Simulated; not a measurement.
# CH4BF2Sb: a few steps of dynamics

What does CH4BF2Sb do in its first 15 fs with a Langevin thermostat, with the temperature set to 700 K?

Computed with an electronic-structure code, Gaussian basis. Level: PBE/def2-SVP.

1 further run of the same task is left out (for a known fault of the program). Runs told in other sessions of the task aren't counted.

## Step 1: Structure used throughout

The structure was relaxed beforehand with PBE0-D4 in a triple-zeta def2 set. Sb takes the def2 core potential; no spin-orbit term is included.

9 atoms, charge 0, spin multiplicity 1.

Atoms are counted from 1 here; the program's logs count them from 0.

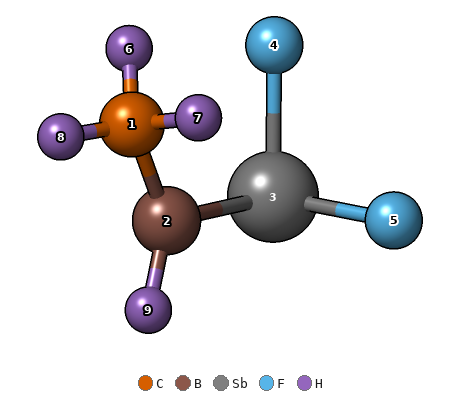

The geometry (carbon orange, boron brown, antimony grey, fluorine blue, hydrogen purple); atoms are numbered from 1 in the order of the file.

Geometry (Å):

```xyz
9
CH4BF2Sb
C    -1.0780   -0.3530    0.4441
B     0.4177   -0.1842    0.7594
Sb    1.9427   -0.0946   -0.9459
F     0.6092   -0.3701   -2.2979
F     1.7713    1.8199   -0.9244
H    -1.3150   -0.8504   -0.4970
H    -1.3959    0.6993    0.3117
H    -1.6827   -0.7442    1.2653
H     0.8190    0.0313    1.8677
```

## Step 2: The run

Contents of in.yaml:

```yaml
crystal:
  periodic: [false, false, false]
  atoms:
    - {symbol: C, position_ang: [-1.077966, -0.352989, 0.444108]}
    - {symbol: B, position_ang: [0.417742, -0.184223, 0.759362]}
    - {symbol: Sb, position_ang: [1.942695, -0.094559, -0.945949]}
    - {symbol: F, position_ang: [0.609249, -0.370068, -2.297905]}
    - {symbol: F, position_ang: [1.771309, 1.819886, -0.924410]}
    - {symbol: H, position_ang: [-1.315001, -0.850425, -0.496984]}
    - {symbol: H, position_ang: [-1.395877, 0.699263, 0.311700]}
    - {symbol: H, position_ang: [-1.682692, -0.744243, 1.265298]}
    - {symbol: H, position_ang: [0.819044, 0.031256, 1.867679]}
basis:
  gaussian: {orbitals: def2-SVP}
hamiltonian: {xc: {name: PBE}}
md: {timestep: 0.5 fs, n_steps: 30, ensemble: nvt_langevin, temperature: 700, initial_velocities: maxwell_boltzmann, friction: 0.01, seed: 213}
```

The run is started by

```sh
$ dft run in.yaml --threads 4 --pin off --events-out ev --progress --plain --max-ram 10444MiB
```

Output:

```text
Functional definition: PBE
  name "PBE"
  cite "Perdew, Burke & Ernzerhof, Phys. Rev. Lett. 77, 3865 (1996) doi:10.1103/PhysRevLett.77.3865"
  parent pbe
  parameter kappa = 0.804
  parameter beta = 0.06672455060314922
  exchange = pbe_x(kappa = kappa, mu = beta*pi^2/3)
  correlation = pbe_c(beta = beta)
1156 factors; their error is unknown
mean field evaluation 1: about -13725.8595 eV, gradient 7.0e1 eV
mean field evaluation 2: about -13684.0693 eV, gradient 1.6e2 eV
mean field evaluation 4: about -13736.4782 eV, gradient 1.2e1 eV
mean field evaluation 8: about -13736.7822 eV, gradient 1.2e-1 eV
mean field evaluation 16: about -13736.7421 eV, gradient 4.2e-4 eV
mean field -13736.74210743 eV, -504.8159613499 hartree, gradient 5.4e-5 eV, S^2 0.000000; 0 other end points of the search recorded, 0 dependent functions left out
the calculation of the forces begins
reference -13736.74214125 eV, -504.8159625927 hartree; 28, 28 occupied and 74, 74 virtual orbitals, 1156 factors
md step     0: t =     0.00 fs  T =   622.2 K  F+E_penalty+E_count = -13736.74210743 eV  E_kin = 0.723856 eV  (28 SCF iters)
these checks for a lower state are left out or cut short: starts, cluster_reference, orbital_swaps, neighbouring_geometries, increment
1156 factors; their error is unknown
mean field -13736.73765973 eV, -504.8157979000 hartree, gradient 1.7e-5 eV, S^2 0.000000; 0 other end points of the search recorded, 0 dependent functions left out
the calculation of the forces begins
reference -13736.73769359 eV, -504.8157991441 hartree; 28, 28 occupied and 74, 74 virtual orbitals, 1156 factors
md step     1: t =     0.50 fs  T =   637.2 K  F+E_penalty+E_count = -13736.73765973 eV  E_kin = 0.741292 eV  (30 SCF iters)
these checks for a lower state are left out or cut short: starts, cluster_reference, orbital_swaps, neighbouring_geometries, increment
1156 factors; their error is unknown
mean field evaluation 32: about -13736.7220 eV, gradient 1.7e-5 eV
mean field -13736.72197075 eV, -504.8152213407 hartree, gradient 1.7e-5 eV, S^2 0.000000; 0 other end points of the search recorded, 0 dependent functions left out
the calculation of the forces begins
reference -13736.72200464 eV, -504.8152225859 hartree; 28, 28 occupied and 74, 74 virtual orbitals, 1156 factors
md step     2: t =     1.00 fs  T =   630.5 K  F+E_penalty+E_count = -13736.72197075 eV  E_kin = 0.733520 eV  (30 SCF iters)
[... from here on, the SCF cycles and remarks between the steps are left out ...]
md step     3: t =     1.50 fs  T =   613.3 K  F+E_penalty+E_count = -13736.69562680 eV  E_kin = 0.713532 eV  (30 SCF iters)
md step     4: t =     2.00 fs  T =   564.1 K  F+E_penalty+E_count = -13736.66056279 eV  E_kin = 0.656278 eV  (30 SCF iters)
md step     5: t =     2.50 fs  T =   523.2 K  F+E_penalty+E_count = -13736.62315001 eV  E_kin = 0.608690 eV  (30 SCF iters)
md step     6: t =     3.00 fs  T =   474.8 K  F+E_penalty+E_count = -13736.58814492 eV  E_kin = 0.552322 eV  (30 SCF iters)
md step     7: t =     3.50 fs  T =   408.2 K  F+E_penalty+E_count = -13736.56082742 eV  E_kin = 0.474850 eV  (30 SCF iters)
md step     8: t =     4.00 fs  T =   408.9 K  F+E_penalty+E_count = -13736.54529989 eV  E_kin = 0.475710 eV  (30 SCF iters)
md step     9: t =     4.50 fs  T =   430.8 K  F+E_penalty+E_count = -13736.54154749 eV  E_kin = 0.501182 eV  (30 SCF iters)
md step    10: t =     5.00 fs  T =   463.9 K  F+E_penalty+E_count = -13736.54654131 eV  E_kin = 0.539623 eV  (31 SCF iters)
md step    11: t =     5.50 fs  T =   455.4 K  F+E_penalty+E_count = -13736.55705836 eV  E_kin = 0.529811 eV  (30 SCF iters)
md step    12: t =     6.00 fs  T =   518.1 K  F+E_penalty+E_count = -13736.57151475 eV  E_kin = 0.602724 eV  (31 SCF iters)
md step    13: t =     6.50 fs  T =   544.0 K  F+E_penalty+E_count = -13736.58625886 eV  E_kin = 0.632880 eV  (31 SCF iters)
md step    14: t =     7.00 fs  T =   574.2 K  F+E_penalty+E_count = -13736.59964292 eV  E_kin = 0.667973 eV  (30 SCF iters)
md step    15: t =     7.50 fs  T =   604.2 K  F+E_penalty+E_count = -13736.60987310 eV  E_kin = 0.702881 eV  (30 SCF iters)
md step    16: t =     8.00 fs  T =   593.9 K  F+E_penalty+E_count = -13736.61603683 eV  E_kin = 0.690851 eV  (30 SCF iters)
md step    17: t =     8.50 fs  T =   639.3 K  F+E_penalty+E_count = -13736.62323713 eV  E_kin = 0.743731 eV  (30 SCF iters)
md step    18: t =     9.00 fs  T =   693.9 K  F+E_penalty+E_count = -13736.63318872 eV  E_kin = 0.807245 eV  (30 SCF iters)
md step    19: t =     9.50 fs  T =   666.8 K  F+E_penalty+E_count = -13736.64569999 eV  E_kin = 0.775705 eV  (31 SCF iters)
md step    20: t =    10.00 fs  T =   678.3 K  F+E_penalty+E_count = -13736.66023349 eV  E_kin = 0.789039 eV  (31 SCF iters)
md step    21: t =    10.50 fs  T =   729.3 K  F+E_penalty+E_count = -13736.67304034 eV  E_kin = 0.848388 eV  (31 SCF iters)
md step    22: t =    11.00 fs  T =   679.9 K  F+E_penalty+E_count = -13736.68154927 eV  E_kin = 0.790931 eV  (30 SCF iters)
md step    23: t =    11.50 fs  T =   727.3 K  F+E_penalty+E_count = -13736.68543071 eV  E_kin = 0.846048 eV  (31 SCF iters)
md step    24: t =    12.00 fs  T =   700.0 K  F+E_penalty+E_count = -13736.68473418 eV  E_kin = 0.814299 eV  (31 SCF iters)
md step    25: t =    12.50 fs  T =   699.1 K  F+E_penalty+E_count = -13736.67943315 eV  E_kin = 0.813286 eV  (31 SCF iters)
md step    26: t =    13.00 fs  T =   718.0 K  F+E_penalty+E_count = -13736.66827295 eV  E_kin = 0.835278 eV  (31 SCF iters)
md step    27: t =    13.50 fs  T =   700.1 K  F+E_penalty+E_count = -13736.64900097 eV  E_kin = 0.814403 eV  (29 SCF iters)
md step    28: t =    14.00 fs  T =   667.8 K  F+E_penalty+E_count = -13736.62452347 eV  E_kin = 0.776860 eV  (30 SCF iters)
md step    29: t =    14.50 fs  T =   641.0 K  F+E_penalty+E_count = -13736.59868026 eV  E_kin = 0.745751 eV  (30 SCF iters)
these checks for a lower state are left out or cut short: starts, cluster_reference, orbital_swaps, neighbouring_geometries, increment
1156 factors; their error is unknown
mean field -13736.57197979 eV, -504.8097092744 hartree, gradient 2.0e-5 eV, S^2 0.000000; 0 other end points of the search recorded, 0 dependent functions left out
the calculation of the forces begins
reference -13736.57201349 eV, -504.8097105128 hartree; 28, 28 occupied and 74, 74 virtual orbitals, 1156 factors
1156 factors; their error is unknown
mean field evaluation 256: about -13736.5446 eV, gradient 5.4e0 eV
mean field -13736.57197979 eV, -504.8097092744 hartree, gradient 2.0e-5 eV, S^2 0.000000; 1 other end points of the search recorded, 0 dependent functions left out
the calculation of the forces begins
reference -13736.57201349 eV, -504.8097105128 hartree; 28, 28 occupied and 74, 74 virtual orbitals, 1156 factors
md step    30: t =    15.00 fs  T =   632.5 K  F+E_penalty+E_count = -13736.57197979 eV  E_kin = 0.735831 eV  (28 SCF iters)
Total energy: -13736.57201349 eV, -504.8097105128 hartree
Atom 0 at    -1.212354    -0.285376     0.327930 Å, force     1.302569     1.262096     1.781963 eV/Å
Atom 1 at     0.329400    -0.174343     0.694345 Å, force    -0.296361    -0.231300    -0.124464 eV/Å
Atom 2 at     1.968449    -0.115797    -0.938758 Å, force    -0.135929     0.344647     0.189387 eV/Å
Atom 3 at     0.541398    -0.360507    -2.251080 Å, force    -0.222709    -0.172347    -0.524804 eV/Å
Atom 4 at     1.784662     1.859984    -0.962022 Å, force     0.089660    -0.162194     0.126873 eV/Å
Atom 5 at    -1.396091    -0.103947    -0.743637 Å, force    -0.365225    -0.397531    -0.013660 eV/Å
Atom 6 at    -1.477602     0.641944     0.984605 Å, force    -0.241357    -0.833455    -0.927496 eV/Å
Atom 7 at    -1.718764    -1.135791     0.864375 Å, force     0.060612     0.351010    -0.558259 eV/Å
Atom 8 at     0.733863     0.012910     1.833042 Å, force    -0.191262    -0.160926     0.050459 eV/Å
Dipole moment:     0.081301    -0.454686     0.467798 e Å
```

Run time: 22 s. Hardware: 4 threads of INTEL XEON PLATINUM 8581C at 2.10GHz, shared host.

## Step 3: Frames and traces

One row in 2; energies are counted from the first frame:

```csv
time (fs),T (K),potential (meV),C1–H7 (Å)
0.0,622,0.0,1.107
1.0,631,20.1,1.145
2.0,564,81.5,1.183
3.0,475,154.0,1.207
4.0,409,196.8,1.213
5.0,464,195.6,1.195
6.0,518,170.6,1.166
7.0,574,142.5,1.133
8.0,594,126.1,1.105
9.0,694,108.9,1.089
10.0,678,81.9,1.089
11.0,680,60.6,1.101
12.0,700,57.4,1.121
13.0,718,73.8,1.144
14.0,668,117.6,1.162
15.0,633,170.1,1.167
```

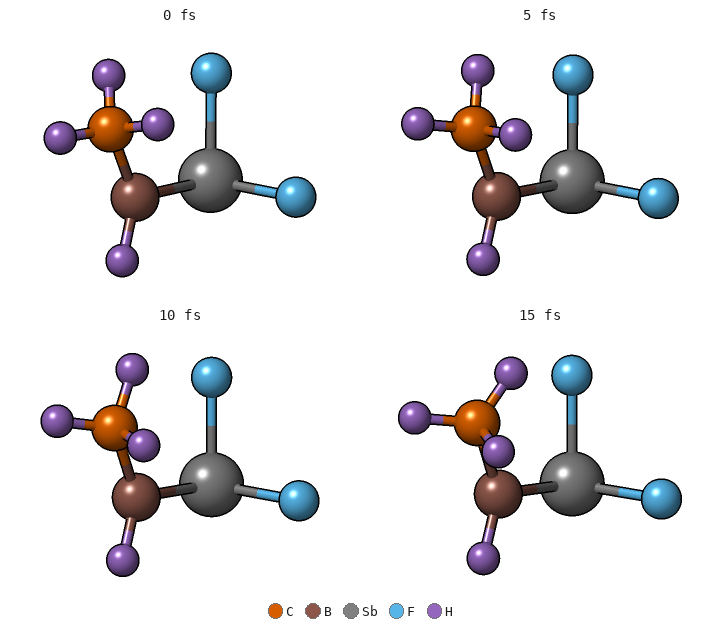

Four frames; sticks are those of the first frame.

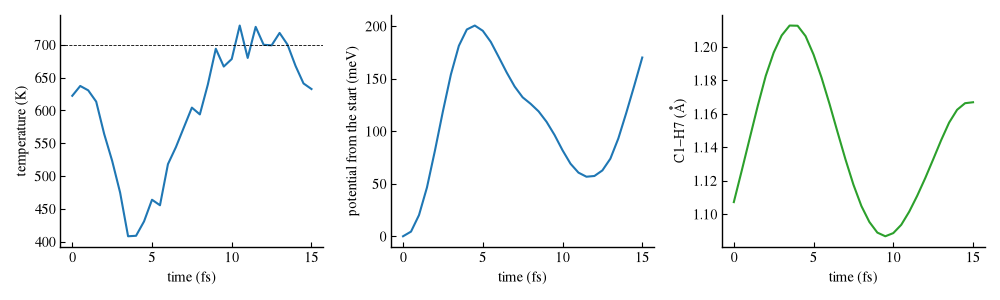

Temperature (the set value dashed), potential energy and the bond that swings most.

Positions (Å) and forces (eV/Å) at 15.0 fs:

```xyz
9

C    -1.212   -0.285    0.328    1.303    1.262    1.782
B     0.329   -0.174    0.694   -0.296   -0.231   -0.124
Sb    1.968   -0.116   -0.939   -0.136    0.345    0.189
F     0.541   -0.361   -2.251   -0.223   -0.172   -0.525
F     1.785    1.860   -0.962    0.090   -0.162    0.127
H    -1.396   -0.104   -0.744   -0.365   -0.398   -0.014
H    -1.478    0.642    0.985   -0.241   -0.833   -0.927
H    -1.719   -1.136    0.864    0.061    0.351   -0.558
H     0.734    0.013    1.833   -0.191   -0.161    0.050
```

## Step 4: Results

| quantity | value |
| --- | --- |
| length | 30 steps of 0.5 fs |
| temperature, first and last frame | 622, 633 K |
| temperature, second half | mean 673 K, from 594 to 729 K |
| swing of the potential | 201 meV |
| range of C1–H7 | 1.087 to 1.213 Å |

What this shows: From 622 K at the start the temperature swings between 408 and 729 K: with 9 atoms it has no steady value yet; energy flows between kinetic and potential parts, and any thermostat adds or takes heat. The first value differs from the one set because the log counts other degrees of freedom than the draw of velocities did. C1–H7 swings most, by 0.13 Å; no bond breaks. A run of 15 fs gives no averages.

Hardware used: 4 threads of Intel Xeon Platinum 8581C. The machine was shared with other jobs. The program was a development build.
